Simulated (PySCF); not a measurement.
**CF3CH2CN: NMR shifts in gas and solvents**

Aim: compute the NMR shifts of CF3CH2CN (`N#CCC(F)(F)F`), and see what a dielectric continuum does where one was used.

Programs: PySCF 2.14.0, with density-fitted response routines of our own. Each step states its level of theory. These are calculated values for one molecule, in the gas phase or a continuum, unless marked as measured. Atoms are numbered from 0 throughout.

**Experimental background.**

From G. Saielli, R. Bini, A. Bagno, Computational 19F NMR. 2. Organic compounds, RSC Adv. 2014, ESI (exp. from Berger-Braun-Kalinowski 1994 and Everett 1995): 19F shift of F4, F5, F6 against CFCl3 (phase not stated) -66.8 ppm.

How close the calculation comes is told below.

## 1. The molecule as given

9 atoms, charge 0, multiplicity 1; geometry from: GFN2-xTB. The atoms were then displaced at random by about 0.01 Å, so the start is not that level's minimum.

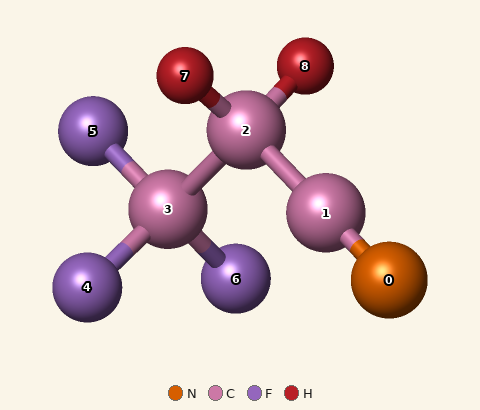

As it starts; nitrogen orange, carbon pink, fluorine purple, hydrogen red, atoms numbered.

## 2. Geometry optimisation at PBE0-D3(BJ)/def2-TZVP

The job: settings as JSON, then the geometry in Å.

```
{"job": {"xc": "PBE0", "basis": "def2-TZVP", "d3": "d3bj", "grid": 2, "shake": 0.01, "kind": "geom"}, "charge": 0, "multiplicity": 1}
N      2.635070     0.074200    -0.000180
C      1.496800     0.344370    -0.032440
C      0.071690     0.664760    -0.074400
C     -0.721430    -0.593980     0.047130
F     -0.548910    -1.250470     1.189680
F     -2.065520    -0.292150     0.004320
F     -0.513550    -1.462830    -0.940590
H     -0.143420     1.332850     0.764760
H     -0.152910     1.166100    -0.992000
```

Command:

```sh
$ OMP_NUM_THREADS=1 python probes_run.py task.json out
```

The driver reads the jobs from task.json and runs them one after another.

What it wrote:

```text
step   0  E = -469.51353668  max force = 0.050263
step   1  E = -469.51685987  max force = 0.010111
step   2  E = -469.51768237  max force = 0.004729
step   3  E = -469.51799450  max force = 0.003596
step   4  E = -469.51805652  max force = 0.001470
step   5  E = -469.51807469  max force = 0.001127
step   6  E = -469.51807635  max force = 0.000300
optimisation converged
```

Wall time 3.8 min (1 thread of Arm Neoverse N1, shared host); peak memory 0.83 GiB.

The steps of the relaxation:

```
step  energy from step 0 (eV)  largest force component (eV/Å)
   0                   0.0000                          2.5846
   1                  -0.0904                          0.5199
   2                  -0.1128                          0.2432
   3                  -0.1213                          0.1849
   4                  -0.1230                          0.0756
   5                  -0.1235                          0.0580
   6                  -0.1235                          0.0154
```

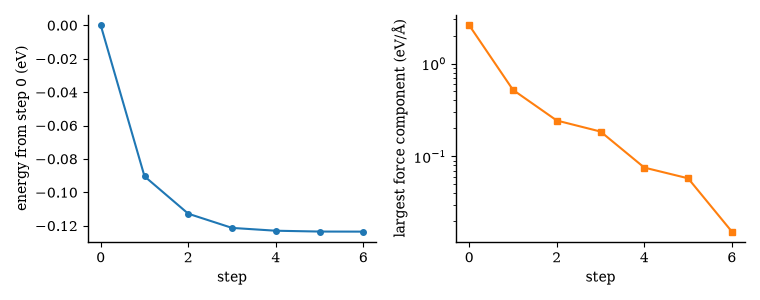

Energy and force, step by step.

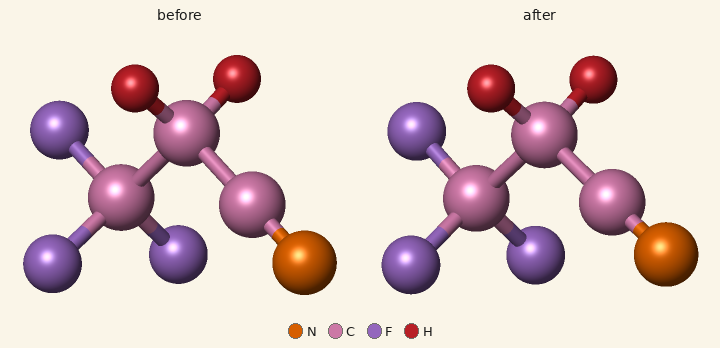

Before and after, at one scale.

Close pairs (by a distance rule), those that changed most:

```
 bond  before (Å)  after (Å)  change (Å)
C3–F5       1.378      1.336      -0.043
C2–C3       1.493      1.519      +0.026
C2–H8       1.069      1.092      +0.023
N0–C1       1.170      1.148      -0.023
C1–C2       1.461      1.451      -0.010
C3–F4       1.329      1.332      +0.003
C2–H7       1.094      1.092      -0.002
C3–F6       1.332      1.332      -0.000
```

The final coordinates are the input of the step that follows.

```
                         at the end point                value
  point group (found at 0.08 Å tolerance)                   Cs
rotational constants (GHz, main isotopes)  5.257, 1.790, 1.760
                        dipole moment (D)                 3.31
```

## 3. Shielding tensors: PBE0/pcSseg-2

The job: settings as JSON, then the geometry in Å.

```
{"job": {"kind": "nmr", "xc": "PBE0", "basis": "pcSseg-2"}, "charge": 0, "multiplicity": 1}
N      2.642753     0.182316    -0.032180
C      1.511615     0.376576    -0.048106
C      0.084913     0.640661    -0.069390
C     -0.748227    -0.622730     0.061610
F     -0.510586    -1.250929     1.211496
F     -2.044421    -0.302441     0.027950
F     -0.510039    -1.475430    -0.932954
H     -0.180258     1.306152     0.754891
H     -0.187594     1.129588    -1.007035
```

Method: GIAO PBE0/pcSseg-2 NMR shielding, non-relativistic, gas phase.

What it wrote:

```text
coarse grid: 8824 points
cycle   1  E = -469.3387169409  dE =  1.177e+00  |g| = 9.825e-01  |ddm| = 2.198e+00
cycle   2  E = -468.9791183001  dE =  3.596e-01  |g| = 1.735e+00  |ddm| = 1.325e+00
cycle   3  E = -469.4909948190  dE = -5.119e-01  |g| = 2.888e-01  |ddm| = 9.718e-01
cycle   4  E = -469.5066601803  dE = -1.567e-02  |g| = 8.730e-02  |ddm| = 1.775e-01
cycle   5  E = -469.5081494881  dE = -1.489e-03  |g| = 1.778e-02  |ddm| = 5.883e-02
cycle   6  E = -469.5082126923  dE = -6.320e-05  |g| = 2.363e-03  |ddm| = 1.334e-02
cycle   7  E = -469.5082137339  dE = -1.042e-06  |g| = 6.481e-04  |ddm| = 1.836e-03
final grid: 90176 points
cycle   8  E = -469.5085138698  dE = -9.171e-05  |g| = 5.294e-03  |ddm| = 3.937e-02
cycle   9  E = -469.5085117754  dE =  2.094e-06  |g| = 6.672e-03  |ddm| = 7.416e-03
cycle  10  E = -469.5085194464  dE = -7.671e-06  |g| = 9.975e-04  |ddm| = 3.517e-03
cycle  11  E = -469.5085195402  dE = -9.378e-08  |g| = 6.582e-04  |ddm| = 9.705e-04
cycle  12  E = -469.5085196202  dE = -8.004e-08  |g| = 2.189e-04  |ddm| = 4.142e-04
cycle  13  E = -469.5085196298  dE = -9.552e-09  |g| = 2.520e-05  |ddm| = 1.166e-04
cycle  14  E = -469.5085196299  dE = -1.135e-10  |g| = 7.944e-06  |ddm| = 2.070e-05
converged SCF energy = -469.5085196299

GIAO shielding tensors (ppm)
atom      isotropic    diamagn.    paramagn.     s11        s22        s33       span
  0 N      -47.838     333.409    -381.247   -233.358   -215.379    305.223    538.581
  1 C       66.622     264.426    -197.804    -45.801    -45.408    291.076    336.877
  2 C      159.032     245.735     -86.704    142.844    153.946    180.305     37.461
  3 C       51.247     239.306    -188.058     47.050     51.768     54.925      7.875
  4 F      251.504     468.290    -216.786    168.225    252.327    333.961    165.736
  5 F      248.403     467.272    -218.869    164.969    245.131    335.108    170.139
  6 F      251.666     468.266    -216.600    168.462    252.692    333.845    165.383
  7 H       28.618      28.892      -0.274     24.374     28.137     33.343      8.969
  8 H       28.622      28.874      -0.253     24.362     28.147     33.355      8.993
```

Run time: 57 s. Hardware: 1 thread of Arm Neoverse N1, shared host; peak memory 1 GiB.

The references, computed at this level on geometries of the same kind, shield at (ppm): 1H TMS 31.52, 13C TMS 186.0, 19F CFCl3 174.3, 15N NH3 263.8. Their shielding less the atom's gives the shift. The references are single molecules in the gas phase, so shifts against H2O, NH3, PH3, H3PO4 or CFCl3 are not on the usual liquid scales and can be off by tens of ppm. Atoms listed in one row are averaged.

```
     atoms                            environment  σ (ppm)  δ (ppm)  measured
        C3                             CF3 carbon     51.2    134.8         –
        C1                         nitrile carbon     66.6    119.4         –
        C2                 sp3 CH2 α to a nitrile    159.0     27.0         –
    H7, H8  hydrogen on an sp3 CH2 α to a nitrile    28.62     2.90         –
        N0                       nitrile nitrogen    -47.8    311.6         –
F4, F5, F6                fluorine of a CF3 group    250.5    -76.2     -66.8
```

Measured data from: G. Saielli, R. Bini, A. Bagno, Computational 19F NMR. 2. Organic compounds, RSC Adv. 2014, ESI (exp. from Berger-Braun-Kalinowski 1994 and Everett 1995), against CFCl3.

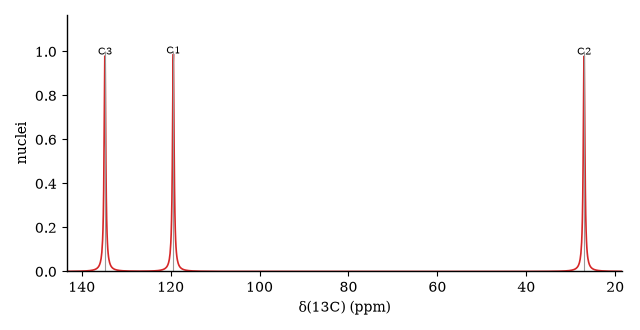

13C lines at the computed shifts, without couplings. Lines are broadened to a width of 0.43 ppm (Lorentzian).

The run also stored atomic charges by several schemes (e):

```
     atoms  Mulliken    IAO  Hirshfeld  ESP fit
        N0     -0.11  -0.21      -0.20    -0.46
        C1     -0.06   0.14       0.08     0.48
        C2     -0.02  -0.36      -0.07    -0.61
        C3      0.69   0.84       0.26     0.66
F4, F5, F6     -0.23  -0.28      -0.08    -0.19
```

ESP fit charges:

```
atom  value (e)
  N0      -0.46
  C1       0.48
  C2      -0.61
  C3       0.66
  F4      -0.18
  F5      -0.20
  F6      -0.18
  H7       0.25
  H8       0.25
```

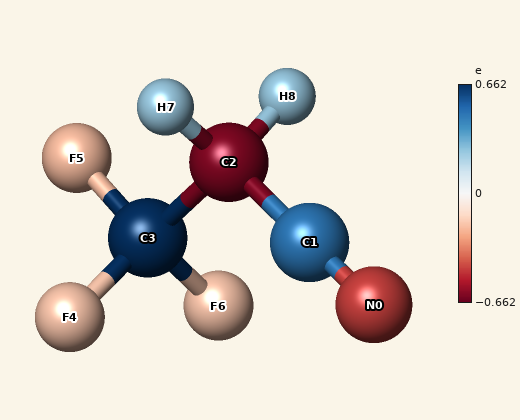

ESP fit charges, as colours on the atoms.

Mayer bond orders: N0–C1 3.05, C1–C2 0.97, C2–C3 0.97, C3–F4 1.04, C3–F5 1.03, C3–F6 1.04.

## 4. Nuclear shieldings: KT3/pcSseg-2

Same as in step 3 but for these lines:

```diff
@@ -1,2 +1,2 @@
-{"job": {"kind": "nmr", "xc": "PBE0", "basis": "pcSseg-2"}, "charge": 0, "multiplicity": 1}
+{"job": {"kind": "nmr", "xc": "KT3", "basis": "pcSseg-2", "pop": false}, "charge": 0, "multiplicity": 1}
 N      2.642753     0.182316    -0.032180
```

With the program's defaults for keys left out, this is: GIAO KT3/pcSseg-2 NMR shielding, non-relativistic, gas phase.

What it wrote:

```text
coarse grid: 8824 points
cycle   1  E = -475.9400614960  dE =  1.126e+00  |g| = 1.187e+00  |ddm| = 2.205e+00
cycle   2  E = -475.0540678502  dE =  8.860e-01  |g| = 2.499e+00  |ddm| = 2.108e+00
cycle   3  E = -476.0977074655  dE = -1.044e+00  |g| = 5.515e-01  |ddm| = 1.726e+00
cycle   4  E = -476.1619966577  dE = -6.429e-02  |g| = 1.478e-01  |ddm| = 3.557e-01
cycle   5  E = -476.1660831033  dE = -4.086e-03  |g| = 4.976e-02  |ddm| = 1.313e-01
cycle   6  E = -476.1666429272  dE = -5.598e-04  |g| = 6.757e-03  |ddm| = 4.481e-02
cycle   7  E = -476.1666510910  dE = -8.164e-06  |g| = 2.566e-03  |ddm| = 6.089e-03
final grid: 90176 points
cycle   8  E = -476.1668105417  dE = -4.336e-04  |g| = 3.068e-02  |ddm| = 1.802e-01
cycle   9  E = -476.1665523922  dE =  2.581e-04  |g| = 5.115e-02  |ddm| = 3.658e-02
cycle  10  E = -476.1669287525  dE = -3.764e-04  |g| = 6.471e-03  |ddm| = 2.471e-02
cycle  11  E = -476.1669365885  dE = -7.836e-06  |g| = 2.520e-03  |ddm| = 4.309e-03
cycle  12  E = -476.1669378245  dE = -1.236e-06  |g| = 6.853e-04  |ddm| = 1.770e-03
cycle  13  E = -476.1669379301  dE = -1.056e-07  |g| = 9.624e-05  |ddm| = 5.749e-04
cycle  14  E = -476.1669379314  dE = -1.260e-09  |g| = 4.646e-05  |ddm| = 7.298e-05
cycle  15  E = -476.1669379317  dE = -3.392e-10  |g| = 8.213e-06  |ddm| = 3.271e-05
converged SCF energy = -476.1669379317

GIAO shielding tensors (ppm)
atom      isotropic    diamagn.    paramagn.     s11        s22        s33       span
  0 N      -24.334     333.281    -357.615   -196.686   -181.989    305.674    502.360
  1 C       76.496     263.099    -186.602    -30.167    -29.656    289.312    319.479
  2 C      156.454     247.487     -91.033    140.226    152.243    176.893     36.667
  3 C       50.155     240.572    -190.416     43.578     51.723     55.165     11.587
  4 F      240.923     470.499    -229.576    159.712    236.490    326.568    166.856
  5 F      237.564     468.940    -231.376    156.396    228.481    327.814    171.418
  6 F      241.085     470.466    -229.381    159.955    236.856    326.445    166.490
  7 H       28.620      29.517      -0.897     24.494     28.351     33.014      8.520
  8 H       28.624      29.493      -0.869     24.483     28.362     33.026      8.543
```

Run time: 66 s. Hardware: 1 thread of Arm Neoverse N1, shared host; peak memory 0.77 GiB.

In short: δ C3 133.1, C1 106.7, C2 26.8, N0 285.4, H7 3.01 ppm (means over like atoms).

## 5. Shielding tensors: wB97X-D/pcSseg-2

Same as in step 4 but for these lines:

```diff
@@ -1,2 +1,2 @@
-{"job": {"kind": "nmr", "xc": "KT3", "basis": "pcSseg-2", "pop": false}, "charge": 0, "multiplicity": 1}
+{"job": {"kind": "nmr", "xc": "wB97X-D", "basis": "pcSseg-2", "pop": false}, "charge": 0, "multiplicity": 1}
 N      2.642753     0.182316    -0.032180
```

Level: GIAO wB97X-D/pcSseg-2 NMR shielding, non-relativistic, gas phase.

What it wrote:

```text
coarse grid: 8824 points
cycle   1  E = -469.6110552525  dE =  1.304e+00  |g| = 1.115e+00  |ddm| = 2.173e+00
cycle   2  E = -469.4411650832  dE =  1.699e-01  |g| = 1.548e+00  |ddm| = 1.218e+00
cycle   3  E = -469.8386903868  dE = -3.975e-01  |g| = 1.573e-01  |ddm| = 7.637e-01
cycle   4  E = -469.8423505004  dE = -3.660e-03  |g| = 8.186e-02  |ddm| = 1.088e-01
cycle   5  E = -469.8436497570  dE = -1.299e-03  |g| = 1.245e-02  |ddm| = 5.247e-02
cycle   6  E = -469.8436767741  dE = -2.702e-05  |g| = 2.645e-03  |ddm| = 8.965e-03
cycle   7  E = -469.8436785629  dE = -1.789e-06  |g| = 6.005e-04  |ddm| = 3.250e-03
final grid: 90176 points
cycle   8  E = -469.8473551103  dE = -2.357e-04  |g| = 1.215e-02  |ddm| = 6.385e-02
cycle   9  E = -469.8473566637  dE = -1.553e-06  |g| = 1.213e-02  |ddm| = 1.088e-02
cycle  10  E = -469.8473759291  dE = -1.927e-05  |g| = 1.327e-03  |ddm| = 4.917e-03
cycle  11  E = -469.8473761623  dE = -2.332e-07  |g| = 7.902e-04  |ddm| = 1.102e-03
cycle  12  E = -469.8473762785  dE = -1.163e-07  |g| = 2.968e-04  |ddm| = 5.338e-04
cycle  13  E = -469.8473762955  dE = -1.696e-08  |g| = 2.448e-05  |ddm| = 1.867e-04
cycle  14  E = -469.8473762958  dE = -3.147e-10  |g| = 8.232e-06  |ddm| = 5.815e-05
converged SCF energy = -469.8473762958

GIAO shielding tensors (ppm)
atom      isotropic    diamagn.    paramagn.     s11        s22        s33       span
  0 N      -48.253     332.019    -380.272   -234.441   -216.360    306.043    540.484
  1 C       65.644     264.454    -198.809    -47.627    -47.249    291.810    339.437
  2 C      158.567     244.823     -86.255    142.469    153.026    180.208     37.739
  3 C       51.277     239.401    -188.124     47.219     51.849     54.763      7.544
  4 F      255.436     467.822    -212.386    172.227    256.666    337.416    165.189
  5 F      252.794     467.086    -214.292    169.296    250.285    338.801    169.505
  6 F      255.586     467.796    -212.210    172.429    257.032    337.297    164.868
  7 H       28.772      28.744       0.028     24.550     28.267     33.501      8.951
  8 H       28.776      28.731       0.045     24.539     28.277     33.511      8.972
```

Run time: 67 s. Hardware: 1 thread of Arm Neoverse N1, shared host; peak memory 1.2 GiB.

Key values: δ C3 135.0, C1 120.6, C2 27.7, N0 310.4, H7 2.86 ppm (means over like atoms).

[end of part 1 of 2]
